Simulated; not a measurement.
# Magnons of CrCl₃

CrCl₃ in the trigonal space group R3̄, with a = 5.996 Å and c = 17.885 Å. Magnons computed with LDA with a Hubbard term (U − J = 3.5 eV on Cr, a chosen value on which the result depends), from exchange couplings between the atomic moments.

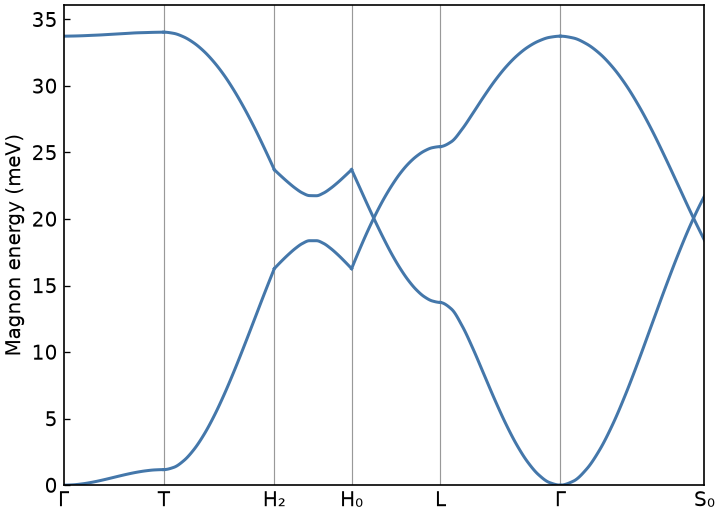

The order computed is ferromagnetic, with moments of 2.82 μB on Cr. Of the magnetic orders that were compared for this material it has the lowest energy; the real crystal may still order differently. Two branches, one for each magnetic atom of the cell, reach up to 34.0 meV, at T. From Γ towards T the lowest branch starts as the square of the wavevector, as it should in a ferromagnet; the stiffness in that direction is about 10 meV Å². The calculation knows no magnetic anisotropy, which would open a small gap at Γ.

Run time: 5 min on 4 threads of Arm Neoverse V2, shared host (SCF, exchange couplings and bands, from a saved state, LDA+U, spin-polarised, CrCl3, 8 atoms, k-mesh 6×6×6, cutoff 420 eV). The earlier runs whose files it reads are not counted.
